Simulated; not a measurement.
## GePt: single-point calculation

The run: single-point calculation of GePt (Pnma, 8 atoms in the cell). Method and program: DFT, PBE, dispersion d3bjatm, plane waves, PAW, no spin polarisation.

The structure was made by a generator, so it may or may not be a known phase. Figures and captions count atoms from 1; the log counts them from 0 in places.

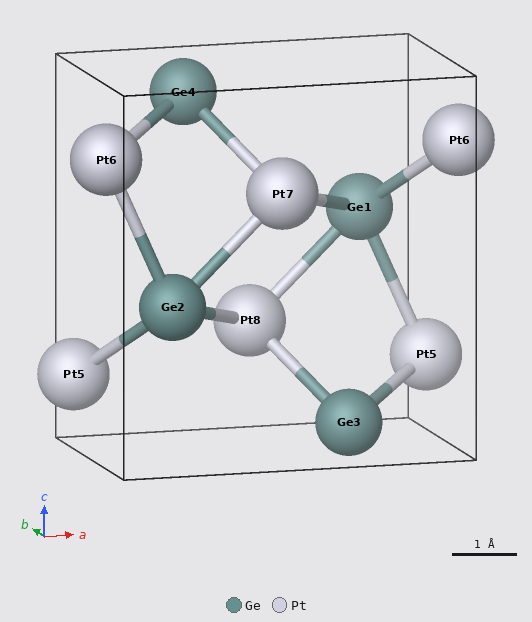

Fig. 1: The input geometry (ball-and-stick view of the cell of the calculation, seen slightly off an axis; atoms are numbered from 1 in the order of the input). Near neighbours in the crystal (not all of them lie inside the picture): Ge has 6 Pt at 2.51 to 2.70 Å; Pt has 6 Ge at 2.51 to 2.70 Å.

### Input
```yaml
crystal:
  lattice:
    - [5.8275222712, 0.0, 0.0]
    - [0.0, 3.7443933808, 0.0]
    - [0.0, 0.0, 6.1906795972]
  atoms:
    - { symbol: Ge, position: [0.8132402243, 0.75, 0.5874295293] }
    - { symbol: Ge, position: [0.1867597757, 0.25, 0.4125704707] }
    - { symbol: Ge, position: [0.6867597757, 0.25, 0.0874295293] }
    - { symbol: Ge, position: [0.3132402243, 0.75, 0.9125704707] }
    - { symbol: Pt, position: [0.0019993815, 0.75, 0.1929409302] }
    - { symbol: Pt, position: [0.9980006185, 0.25, 0.8070590698] }
    - { symbol: Pt, position: [0.4980006185, 0.25, 0.6929409302] }
    - { symbol: Pt, position: [0.5019993815, 0.75, 0.3070590698] }
basis:
  ecutwfc: 420
  ecutrho_ratio: 6
kpoints:
  mp_grid: { grid: [6, 10, 6] }
hamiltonian:
  xc: pbe
  dispersion: d3bjatm
scf:
  occupations: { method: gaussian, width: 0.1 }
output:
  forces: true
  eigenvalues: true
  stress: true
```

Run on 1 thread of Intel Xeon (Granite Rapids), 192 GiB of memory available, shared host.

Launched with:
```bash
dft run input.yaml --threads 1 --pin off --max-ram 2560MiB --backend cpu --events-out ev --progress --plain --runs-dir out
```

### The program's output
```
Engine: dft, x86_64-unknown-linux-gnu
Pseudopotentials: kind: paw
Pseudopotential: Ge, paw, valence charge 14, recommended cutoff 420 eV (normal), Ge.paw
Pseudopotential: Pt, paw, valence charge 18, recommended cutoff 420 eV (normal), Pt.paw
Functional definition: PBE
  parameter kappa = 0.804
  parameter beta = 0.06672455060314922
  exchange = pbe_x(kappa = kappa, mu = beta*pi^2/3)
  correlation = pbe_c(beta = beta)
Crystal: 8 atoms, lattice volume = 135.084 Å³
Basis set: ecut = 420 eV, 2635 PW (Γ), exchange–correlation on 96×64×108 points (8 copies of the dense FFT grid, shifted against one another)
Bands: 77, of which v1, the nominal top of the filled ones, is band 64 counted from 1 (63 counted from 0)
Symmetry: 8 space group operations
Space group: Pnma (ITA 62), of the structure as read, at distance tolerance 5.1e-5 Å
k-points: 96 of 360
Non-local potential: Ge, projectors of the file, l = 0: 2, l = 1: 2, l = 2: 3, l = 3: 1
Non-local potential: Pt, projectors of the file, l = 0: 3, l = 1: 2, l = 2: 2, l = 3: 1
PAW form: soft (Blöchl's): semilocal exchange-correlation on the pseudo side does not see the compensation charge
PAW one-centre angular grid: Ge, 590 points (default); XC on 64 Gauss nodes
PAW one-centre angular grid: Pt, 590 points (default); XC on 64 Gauss nodes
Initial density: superposition of atomic densities (neutral atoms: chi_scale 0, normalization atom), corrected by the library's trained network
Initial wavefunctions: pseudopotential atomic-orbital guess
Functional: x = pbe(κ = 0.804, μ = 0.2195149727645171), c = pbe(β = 0.06672455060314922)
SCF iter   1: F=—  HF=-67279.603985 eV  |F-HF|=—  |Δ(HF+E_count)|=         —  Δρ=2.77e-3  dr2=3.45e-3  ethr=1.77e-3  ⟨swp⟩=5.2  Hψ=24011  notcnv=0  defer=145
preconditioner: auto → Kerker (q_TF=auto, 2.704 Å⁻¹)  [metal: Δε(μ)=0.030 eV  Ē_g=17.109 eV  σ=0.100 eV  W_gap=0.17  n_scr=42 (ndim 8)  ℏωp=31.3 eV  f_vac=0.003  D(μ)=2.16/eV (n_scr^D=10)]
SCF iter   2: F=—  HF=-67279.608760 eV  |F-HF|=—  |Δ(HF+E_count)|=   4.78e-3  Δρ=1.58e-3  dr2=1.12e-3  ethr=2.70e-6  ⟨swp⟩=3.5  Hψ=16933  notcnv=0  defer=147
SCF iter   3: F=—  HF=-67279.609677 eV  |F-HF|=—  |Δ(HF+E_count)|=   9.17e-4  Δρ=2.71e-4  dr2=6.93e-5  ethr=8.77e-7  ⟨swp⟩=3.0  Hψ=13100  notcnv=0  defer=147
SCF iter   4: F=—  HF=-67279.609687 eV  |F-HF|=—  |Δ(HF+E_count)|=   9.72e-6  Δρ=1.10e-4  dr2=1.15e-5  ethr=5.42e-8  ⟨swp⟩=2.0  Hψ=11321  notcnv=0  defer=147
SCF iter   5: F=—  HF=-67279.609689 eV  |F-HF|=—  |Δ(HF+E_count)|=   2.22e-6  Δρ=3.33e-5  dr2=1.49e-6  ethr=8.96e-9  ⟨swp⟩=2.4  Hψ=10475  notcnv=0  defer=147
SCF iter   6: F=-67279.609689 eV  HF=-67279.609689 eV  |F-HF|=2.23e-9  |Δ(HF+E_count)|=   8.74e-8  Δρ=7.92e-6  dr2=7.16e-8  ethr=7.81e-11  ⟨swp⟩=7.7  Hψ=35021  notcnv=0
SCF 1 converged in 6 iterations: F = -67279.609689 eV  dr2 = 7.16e-8
  greatest PAW one-centre occupation: 1.000 electrons in one spin orbital (limit 2), on the Pt atom at site 7 (counted from 0), in its partial waves of l = 0
```

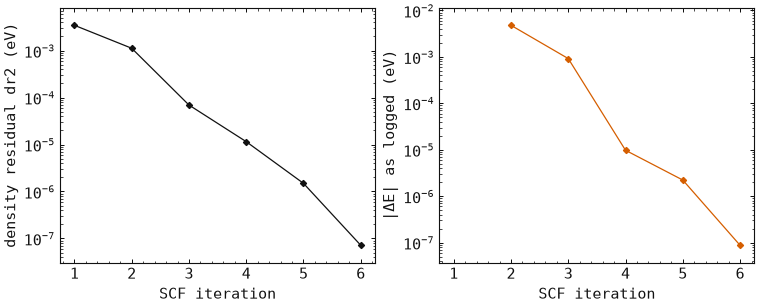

Fig. 2: Convergence of the self-consistent field: density residual dr2 and size of the energy change against the SCF iteration. The residual falls at every step.

```
SCF converged after 6 iterations
Free energy (F): -67279.609689 eV
Harris-Foulkes:  -67279.609689 eV  (|F-HF|=2.23e-9)
Internal energy: -67279.598807 eV  (E = F + TS)
E sigma→0 (E₀):  -67279.604248 eV
Entropy (-TS):   -0.010882 eV (-1.360 meV/atom)
Fermi energy:    16.913569 eV
--- Per-component energies (eV) ---
  E_band       = -1171.685910
  E_kinetic    = 2999.841859
  E_local      = -15397.682543  (includes V_loc(G=0)·N_el)
  E_nonlocal   = 2471.925539
  E_hartree    = 6317.352065
  E_xc         = -1351.657045
  E_vxc        = -1473.050874  (∫ρ·V_xc dr)
  E_paw        = -45896.906975  (= ΣΔE_a)
  E_vpaw       = -2407.429647  (= ΣTr[D̂ρ^β])
  E_aug_tail   = 0.000564  (compensation charges beyond the density's cutoff)
  E_ewald      = -16418.595345
  E_disp       = -3.876928  (pairwise vdW)
  E_smearing   = -0.010882  (= −TS)
  E_closure    = -0.000000  (closes the sum)
  Σ components = -67279.609689   (vs F -67279.609689, Δ=0.00e0)
--- Forces (eV/Å), atoms counted from 1 ---
  atom   1  Ge     0.00240928    -0.00000000     0.00041278
  atom   2  Ge    -0.00240928    -0.00000000    -0.00041278
  atom   3  Ge    -0.00240928    -0.00000000     0.00041278
  atom   4  Ge     0.00240928    -0.00000000    -0.00041278
  atom   5  Pt    -0.00092087     0.00000000     0.01272050
  atom   6  Pt     0.00092087     0.00000000    -0.01272050
  atom   7  Pt     0.00092087     0.00000000     0.01272050
  atom   8  Pt    -0.00092087     0.00000000    -0.01272050
  max |Σ_I F_I| component: 1.39e-17 eV/Å
--- Stress (GPa, compression-positive) ---
       -4.289142       0.000000       0.000000
        0.000000      -4.271476       0.000000
        0.000000       0.000000      -4.244232
  P = ⅓ Tr σ = -4.2683 GPa (-42.683 kbar)
--- Band table (eV; the first three rows and the last of 96) ---
  k-point 0: bands = ["-82.0270", "-82.0242", "-82.0235", "-82.0207", "-36.3480", "-36.3384", "-36.3276", "-36.2970", "-36.2812", "-36.2659", "-36.2612", "-36.2564", "-36.2362", "-36.2267", "-36.2151", "-36.2139", "-8.1981", "-8.1912", "-8.1908", "-8.1881", "-8.1777", "-8.1676", "-8.1558", "-8.1518", "-8.1483", "-8.1477", "-8.1468", "-8.1412", "-8.1331", "-8.1323", "-8.1295", "-8.1290", "-8.1278", "-8.1269", "-8.1251", "-8.1249", "4.2246", "7.1515", "7.2388", "8.2975", "9.8031", "9.8180", "11.2261", "11.4019", "11.5209", "11.6486", "11.8222", "12.1865", "12.4230", "12.4263", "12.8425", "13.1493", "13.1575", "13.7882", "13.8430", "13.9212", "14.0555", "14.0809", "14.2280", "14.3565", "14.5355", "15.5298", "15.6292", "16.0024", "17.5604", "17.6915", "19.8854", "20.1194", "20.2440", "20.6598", "21.7329", "21.9167", "21.9226", "22.3455", "22.9889", "23.0544", "24.2023"]
  k-point 1: bands = ["-82.0269", "-82.0247", "-82.0230", "-82.0208", "-36.3475", "-36.3396", "-36.3253", "-36.3002", "-36.2785", "-36.2653", "-36.2621", "-36.2572", "-36.2354", "-36.2272", "-36.2151", "-36.2141", "-8.1976", "-8.1915", "-8.1905", "-8.1881", "-8.1770", "-8.1682", "-8.1552", "-8.1514", "-8.1482", "-8.1482", "-8.1472", "-8.1419", "-8.1344", "-8.1310", "-8.1306", "-8.1287", "-8.1271", "-8.1267", "-8.1261", "-8.1242", "4.3403", "6.6266", "7.5422", "8.2508", "9.4788", "10.5585", "11.1789", "11.4600", "11.5565", "11.6928", "11.7917", "12.0837", "12.3954", "12.4829", "12.7715", "12.8045", "13.1633", "13.6355", "13.8085", "13.8626", "13.8716", "13.9908", "14.2377", "14.3349", "15.0455", "15.3102", "16.0418", "16.1150", "17.8119", "17.8201", "19.6199", "19.6544", "20.4600", "20.8158", "20.9106", "21.9871", "22.2953", "22.8808", "23.1680", "23.4121", "23.8473"]
  k-point 2: bands = ["-82.0266", "-82.0254", "-82.0223", "-82.0211", "-36.3462", "-36.3420", "-36.3201", "-36.3066", "-36.2736", "-36.2647", "-36.2639", "-36.2593", "-36.2333", "-36.2287", "-36.2149", "-36.2143", "-8.1961", "-8.1926", "-8.1897", "-8.1883", "-8.1750", "-8.1699", "-8.1535", "-8.1503", "-8.1495", "-8.1481", "-8.1476", "-8.1439", "-8.1353", "-8.1332", "-8.1287", "-8.1284", "-8.1272", "-8.1267", "-8.1259", "-8.1240", "4.6805", "5.9091", "7.7692", "8.1270", "9.6512", "10.8740", "11.3153", "11.5989", "11.6108", "11.6412", "11.7486", "11.8063", "12.3729", "12.6126", "12.6444", "12.8368", "13.0162", "13.4005", "13.5808", "13.6262", "13.7688", "14.0468", "14.2688", "14.6429", "14.7729", "15.3485", "16.2934", "17.0247", "17.7960", "18.1789", "18.9388", "19.1080", "20.3907", "20.9040", "21.4627", "22.5608", "22.5636", "22.5846", "23.5784", "23.7425", "23.9693"]
  k-point 95: bands = ["-82.0238", "-82.0238", "-82.0238", "-82.0238", "-36.3219", "-36.3219", "-36.3219", "-36.3219", "-36.2636", "-36.2636", "-36.2636", "-36.2636", "-36.2369", "-36.2369", "-36.2369", "-36.2369", "-8.1869", "-8.1869", "-8.1869", "-8.1869", "-8.1687", "-8.1687", "-8.1687", "-8.1687", "-8.1417", "-8.1417", "-8.1417", "-8.1417", "-8.1328", "-8.1328", "-8.1328", "-8.1328", "-8.1206", "-8.1206", "-8.1206", "-8.1206", "7.2739", "7.2739", "7.2739", "7.2739", "10.2938", "10.2938", "10.2938", "10.2938", "12.0033", "12.0033", "12.0033", "12.0033", "12.6465", "12.6465", "12.6465", "12.6465", "13.6086", "13.6086", "13.6086", "13.6086", "14.0827", "14.0827", "14.0827", "14.0827", "14.5562", "14.5562", "14.5562", "14.5562", "19.2919", "19.2919", "19.2919", "19.2919", "19.8954", "19.8954", "19.8954", "19.8954", "21.5975", "21.5975", "21.5975", "21.5975", "24.5193"]
```

### Summary

- outcome: converged
- space group (tolerance 0.01 Å): Pnma (62)
- electrons treated: 128
- free energy: −67279.6097 eV
- Fermi energy: 16.914 eV
- gap on the k-point mesh: none (metallic)
- pressure: −4.27 GPa
- largest force (length of the vector): 0.013 eV/Å
- wall time: 27 s
- peak memory: 0.94 GiB

Settings chosen away from the usual ones: hamiltonian.dispersion set to d3bjatm; basis.ecutrho_ratio set to 6. Spin–orbit coupling is left out, which matters for Pt.
